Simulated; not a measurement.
# Ba_Al (0) in a 80-atom cell of Al2O3 (R-3c), part 2 of 2

One charge state (0) of a substitutional impurity in Al2O3 (R-3c), run in a cell of 80 host atoms with 1 Al taken out and 1 Ba put in.

Plane-wave PAW DFT, PBEsol; relaxation and single points of a defect supercell.

So far: The structure; Relaxation, PBEsol.

**2. Relaxation, PBEsol (continued)**

Level of this step: plane-wave PAW DFT, PBEsol; relaxation of all atoms of a defect supercell; PAW set soft_1.

Step by step:

| step | energy less that of the first step (eV) | largest force component (eV/Å) |
| --- | --- | --- |
| 1 | 0.0000 | 13.3876 |
| 2 | -9.9115 | 6.6083 |
| 3 | -14.0560 | 2.0463 |
| 4 | -15.1863 | 0.7979 |
| 5 | -14.8566 | 0.9829 |
| 6 | -15.3807 | 0.4731 |
| 7 | -15.3412 | 0.6619 |
| 8 | -15.4050 | 0.1387 |
| 9 | -15.4117 | 0.0941 |
| 10 | -15.4125 | 0.0474 |
| 11 | -15.4130 | 0.0126 |
| 12 | -15.4130 | 0.0126 |

Relaxation steps 5, 7 were tried and not accepted.

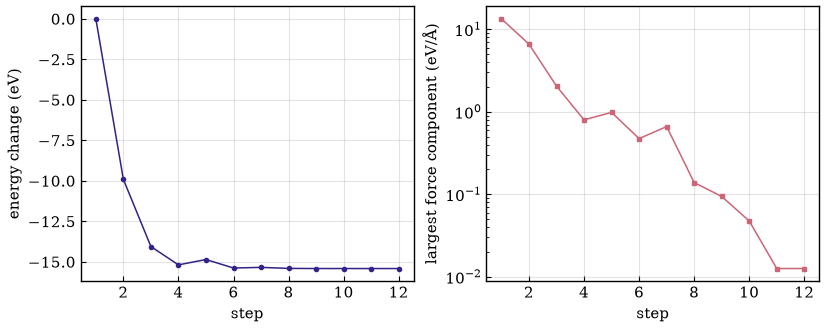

Energy and largest force along the relaxation.

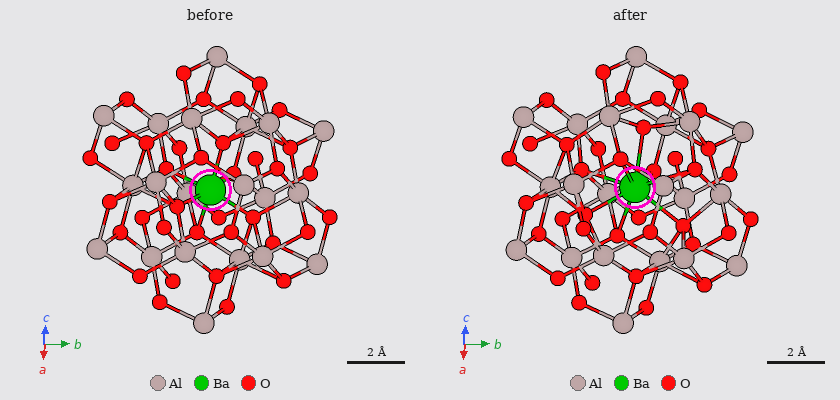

Before and after: the atoms that start within 5 Å of the centre. Ba2, which moves most, is ringed if it is among them.

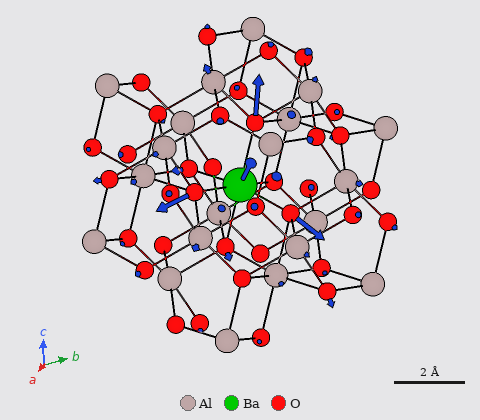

Displacements in the relaxation from the typed sites near the centre, exaggerated, the mean shift taken out; the longest in the cell stands for 0.59 Å.

The atoms that moved most (Å, from the sites as typed, ahead of the random displacement, the mean shift of all atoms taken out):

```
atom      dx      dy      dz  length
 Ba2  -0.035  -0.083   0.582   0.589
 O20  -0.286  -0.499   0.012   0.576
 O49   0.504   0.043  -0.001   0.506
 O26  -0.219   0.422   0.022   0.476
 O25  -0.109  -0.079  -0.115   0.177
 O18   0.113  -0.059  -0.118   0.174
Al11   0.022  -0.133   0.057   0.146
 O79   0.004   0.129  -0.035   0.134
```

The largest force component ends at 0.0126 eV/Å, within the tolerance of 0.02 eV/Å. The energy fell by 15.41 eV, counted from the randomly displaced start.

Neighbours of Ba2 at the end:

```csv
atom,distance (Å)
O20,2.164
O49,2.210
O26,2.214
O18,2.534
O25,2.541
O47,2.574
O57,2.816
O38,2.828
```

**3. Single point on the relaxed structure**

The relaxed structure is kept and the sampling changed to a 2×2×2 shifted mesh. This run also reports how far each state near the gap is spread, and the spin density at the nuclei.

The sampling is now a 2×2×2 shifted mesh.

Input file q0_M1.point/input.yaml:

```yaml
crystal:
  checkpoint: "../q0_M1.relax.run"
  host: checkpoint
basis:
  ecutwfc: 420
  xc_grid: 2
hamiltonian:
  xc: pbesol
  pseudopotentials: { kind: paw, paw: { folder: soft_1 }, xc_functional: pbe }
kpoints:
  mp_grid: { grid: [2, 2, 2], shift: [0.5, 0.5, 0.5] }
magnetization:
  spin_polarized: true
  initial_magnetization: 1
  spin_locking: { lock_magnetization: hard }
scf:
  occupations: { method: fermi_dirac, width: 0.01 }
  max_iter: 100
output:
  forces: true
  eigenvalues: true
  charged_corrections:
    epsilon: [3.29, 3.29, 3.26]
    static_epsilon: [9.66, 9.66, 11.75]
    defect_position: [0.426023, 0.426023, 0.426023]
  eigenstates: { localisation: true }
  populations: true
  efg: {}
checkpoint:
  read: "../q0_M1.relax.run"
  write: "../q0_M1.point.run"
  compress: false
  write_wavefunctions: false
  write_every: 100000
```

The run is started by

```console
> dft run input.yaml --threads 4 --pin off --max-ram 7536MiB --backend cpu --events-out ev --progress --plain --runs-dir out
```

Numbers of over 12 decimals in the logs are rounded to 6 here.

Output:

```text
[...]
crystal.checkpoint: the structure is that of <dir>, a `relax` run, at its step 12: its result, under pbesol at a charge of 0 e; 80 atoms read, 0 with a starting moment; crystal.structure_sha256 for this input is
Ba: output.efg is read without spin–orbit coupling, which moves field gradients at and beside such atoms by some per cent and up to a factor of two; PAW files take it under magnetization.noncollinear and magnetization.spin_orbit
[...]
Crystal: 80 atoms, lattice volume = 684.717 Å³
Basis set: ecut = 420 eV, 13355 PW (Γ), exchange–correlation on 144×144×144 points (8 copies of the dense FFT grid, shifted against one another)
Bands: 276, of which v1, the nominal top of the filled ones, is band 196 counted from 1 (195 counted from 0)
Symmetry: 1 space group operations
[...]
k-points: 4 of 8 (time reversal used)
[...]
Starting moments: Σ|m| = 1 μB on 80 of 80 sites; this step starts from the density that it was given
[...]
SCF iter  13: F=-49160.950405 eV  HF=-49160.950405 eV  |F-HF|=1.14e-9  |Δ(HF+E_count)|=  2.26e-10  Δρ=3.95e-7 (↑6.47e-8 ↓3.95e-7)  dr2=1.44e-9  dr2_m=2.14e-10  M=1.000 μB ∫|m|=1.071 μB  ethr=1.31e-12  ⟨swp⟩=1.8  Hψ=2256  notcnv=0
SCF 1 converged in 13 iterations: F = -49160.950405 eV  dr2 = 1.44e-9
[...]
SCF converged after 13 iterations
Stability checked in part: among states of this total moment the steps that led to this state did not find it unstable. No probe was made; neither looks for a lower state of another moment (fixed_total_moment; see scf.lower_state_search)
Magnetization: 1.0000 μB (196.0000 up, 195.0000 down)
Absolute magnetization: 1.0712 μB (∫|ρ↑−ρ↓|, with the PAW one-centre terms)
[...]
Per-site moments (μB) at R_I (Å): [(-0.000254375, 0.782598), (0.082642, 0.892693), (1.7036575065787535e-5, 0.765963), [... 77 left out ...]
Free energy (F): -49160.950405 eV
[...]
Internal energy: -49160.947012 eV  (E = F + TS)
E sigma→0 (E₀):  -49160.948708 eV
Entropy (-TS):   -0.003393 eV (-0.042 meV/atom)
Fermi energy:    8.947934 (↑ 11.559567, ↓ 8.947934) eV
[...]
--- Forces (eV/Å), atoms counted from 1 ---
  atom   1  Al     0.01048198     0.02075932    -0.00316032
  atom   2  Ba     0.15224873     0.20769854    -0.01135958
  [... 15 atoms left out ...]
  atom  18  O     -0.01140013     0.02001753     0.01548623
  [... 1 atom left out ...]
  atom  20  O      0.07510796     0.11595597     0.03024329
  [... 4 atoms left out ...]
  atom  25  O      0.02496789     0.00440367     0.01796424
  atom  26  O     -0.06845239     0.03185478    -0.03555107
  [... 20 atoms left out ...]
  atom  47  O      0.00963081    -0.01450835    -0.02447438
  [... 1 atom left out ...]
  atom  49  O     -0.01916099    -0.12481727    -0.02768342
  [... 3 atoms left out ...]
  atom  53  Al     0.03239002    -0.02946836     0.02050811
  [... 9 atoms left out ...]
  atom  63  Al     0.05838967    -0.01252309    -0.06139126
  [... 17 atoms left out ...]
  max |Σ_I F_I| component: 2.10e-5 eV/Å
--- PAW observables at the nuclei: V_zz in 10²¹ V/m², potentials from the cell's mean, atoms counted from 1 ---
  atom   1  Al V_zz =    +0.424384   η = 0.1490   by run symmetry: allowed
            electrostatic potential = -1232.348401 V   contact ρ = 10081.509973 e/Å³   contact ρ_s (e/Å³): all electrons -0.011848, valence -0.012037
  atom   2  Ba V_zz =   +27.607220   η = 0.4000   by run symmetry: allowed
[...]
atom  18  O  V_zz =    -5.026608   η = 0.7311   by run symmetry: allowed
[...]
atom  20  O  V_zz =    -3.127567   η = 0.5813   by run symmetry: allowed
[...]
atom  25  O  V_zz =    -4.846971   η = 0.7367   by run symmetry: allowed
[...]
atom  26  O  V_zz =    -3.741385   η = 0.9922   by run symmetry: allowed
[...]
atom  47  O  V_zz =    -4.066443   η = 0.7650   by run symmetry: allowed
[...]
atom  49  O  V_zz =    -3.750859   η = 0.9177   by run symmetry: allowed
[...]
atom  53  Al V_zz =    +0.892903   η = 0.8496   by run symmetry: allowed
[...]
atom  63  Al V_zz =    -0.838216   η = 0.9931   by run symmetry: allowed
[...]
--- Band table (eV; the first three rows and the last of 8) ---
[...]
[... further k-points left out ...]
--- Löwdin populations: 80 sites ---
  site symbol       q [e]    m [muB]
     0     Al      1.7992    -0.0013
     1     Ba      7.7575     0.1170
  [... 15 atoms left out ...]
    17      O      6.8338     0.0192
  [... 1 atom left out ...]
    19      O      6.7598     0.2934
  [... 4 atoms left out ...]
    24      O      6.8308     0.0239
    25      O      6.8491     0.1126
  [... 20 atoms left out ...]
    46      O      6.8172     0.0512
  [... 1 atom left out ...]
    48      O      6.8328     0.1390
  [... 3 atoms left out ...]
    52     Al      1.7924    -0.0026
  [... 9 atoms left out ...]
    62     Al      1.7866    -0.0029
  [... 17 atoms left out ...]
  spilling = 0.008491 (of n_electrons = 391.000000)
```

Run time: 2.6 min. Hardware: 4 threads of Arm Neoverse V2, shared host; peak memory 4 GiB; 9.5 min of CPU time.

In the SCF lines HF is the Harris–Foulkes energy and dr2 the Hartree energy of the density residual, in eV; the loop may stop once dr2 is under the threshold and the program's other checks hold. Hψ counts applications of the Hamiltonian.

Under PBEsol at a 2×2×2 shifted mesh the largest force component on this structure is 0.21 eV/Å, so it isn't at rest in these settings.

States next to the filling edge at the first k-point, on the run's own zero (eigenstates.tsv). The participation number counts the atoms that a state is spread over, of 80; bands count from 0.

```
spin  band  energy (eV)  occupation  participation  largest share on  share
down   189        7.759        1.00           45.8               O66   0.04
down   190        7.815        1.00           15.0               O26   0.16
down   191        7.936        1.00           26.0               O18   0.10
down   192        7.987        1.00           16.3               O47   0.16
down   193        8.180        1.00            8.8               O18   0.19
down   194        8.944        0.59            7.7               O26   0.22
down   195        9.213        0.00            7.1               O20   0.29
down   196       14.341        0.00           77.3               O57   0.02
down   197       15.771        0.00           75.0               O16   0.03
down   198       16.313        0.00           25.2               Ba2   0.16
down   199       16.460        0.00           17.2               Ba2   0.20
  up   190        7.747        1.00           44.0               O40   0.05
  up   191        7.891        1.00           32.2               O47   0.08
  up   192        7.923        1.00           20.6               O47   0.11
  up   193        8.128        1.00            9.0               O18   0.20
  up   194        8.741        1.00            8.4               O49   0.23
  up   195        8.787        1.00            9.4               O20   0.21
  up   196       14.332        0.00           77.3               O57   0.02
  up   197       15.759        0.00           74.6               O16   0.03
  up   198       16.292        0.00           23.4               Ba2   0.16
  up   199       16.423        0.00           16.2               Ba2   0.21
  up   200       16.471        0.00           17.1               Ba2   0.20
```

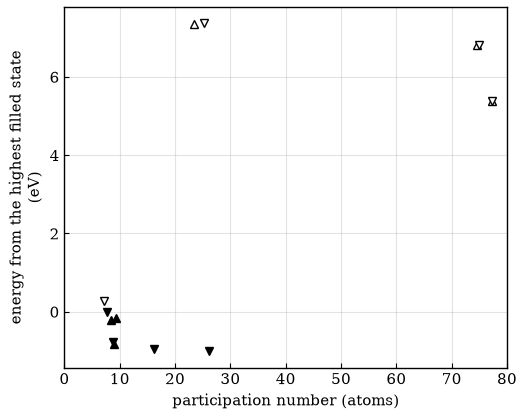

States next to the filling edge at the first k-point: energy against spread. Filled marks are occupied, open marks empty; triangles up and down are the spins.

Valence electrons by atom (Löwdin), nearest atoms first, with the excess over far atoms of the same element, which can also hold differences between inequivalent host sites (the log counts sites from 0):

```
atom  distance from the centre (Å)  electrons  excess
 Ba2                          0.59      7.758       -
 O47                          2.09      6.817   0.042
 O25                          2.13      6.831   0.056
 O18                          2.14      6.834   0.059
 O26                          2.30      6.849   0.074
 O49                          2.32      6.833   0.058
 O20                          2.39      6.760  -0.015
 Al1                          2.55      1.799   0.057
```

The largest moments in the atoms' spheres: O20 0.25, O49 0.11, O76 0.10, O26 0.09, Ba2 0.08, O80 0.05 μB.

Contact couplings A = (2/3) μ0 ge μB gN μN ρs / (2S h), for each element's most abundant magnetic isotope:

```
atom  isotope  distance from the centre (Å)  contact spin density (e/Å³)  A (MHz)
 Ba2    137Ba                          0.59                       -0.330    -24.5
 O20      17O                          2.39                        0.134    -12.0
 O76      17O                          4.27                        0.134    -12.0
Al34     27Al                          3.59                      -0.0524     -9.1
 O47      17O                          2.09                       0.0729     -6.5
Al33     27Al                          2.90                      -0.0352     -6.1
 O80      17O                          4.28                       0.0662     -5.9
 O49      17O                          2.32                       0.0606     -5.4
Al11     27Al                          3.37                      -0.0314     -5.4
Al71     27Al                          5.76                      -0.0282     -4.9
```

From the caveats of place-levels on the PBEsol run of this state at a 2×2×2 shifted mesh, each cut to its opening words:

- charge 0 (1 μB): its alignment with the host at atomic sites is doubtful: the mean over the far sites moves by -0.1202 eV from their farther parts to their nearer, more than [...]
- charge 0 (1 μB): its displacements don't fall off away from the defect: farther atoms stand 0.026 Å off the host's places

**4. What came out**

* charge: 0
* total moment: 1.00 μB, locked in the input
* energy gained in the first finished relaxation of this state as set up: 15.41 eV, from the randomly displaced start
* largest displacement from the ideal sites: 0.59 Å
* neighbours of Ba2: O 2.16, O 2.21, O 2.21, O 2.53, O 2.54, O 2.57 Å
* move of Ba2 off its site: 0.59 Å
* states at the filling edge: filled in part
* largest moment in an atom's sphere: 0.25 μB on O20

**Reading.** At charge 0 the cell relaxes by 15.41 eV from its start (a figure that depends in part on that start) in its first finished relaxation; after the last one (PBEsol) atoms stand up to 0.59 Å from the ideal sites. place-levels (PBEsol) holds charge 0 at 1 μB, and puts (+1/0) at 0.73 eV and (0/−1) at 1.46 eV above the valence top, with a gap of 6.04 eV. The energy fell by 15.413 eV from the randomly displaced start; against the sites as typed, Ba2 ends farthest off, by 0.59 Å, once the mean shift is taken out. Under PBEsol at a 2×2×2 shifted mesh, some levels at the filling edge are filled in part, under a smearing of 0.01 eV. Keep in mind: PBEsol makes the gap too small and tends to spread out bound carriers; spin–orbit coupling, which can matter with heavy atoms, is left out; force components of up to 0.21 eV/Å remain in a run at the final settings.

[Logs are printed without paths, hosts, clocks, repeated set-up lines and the standing remarks that a program may print on its own settings, such as how far it seeks lower states.]

[Hosts, paths, dates, database ids (printed as entryN), source tags and the programs' standing remarks are cut or masked in the printed files.]

[A defect's name tells the site on which it was built; relaxed atoms can leave that site.]

[For some hosts the program warned that the k-mesh of the response run may be too coarse for force constants and the static dielectric constant; such warnings are not shown here.]
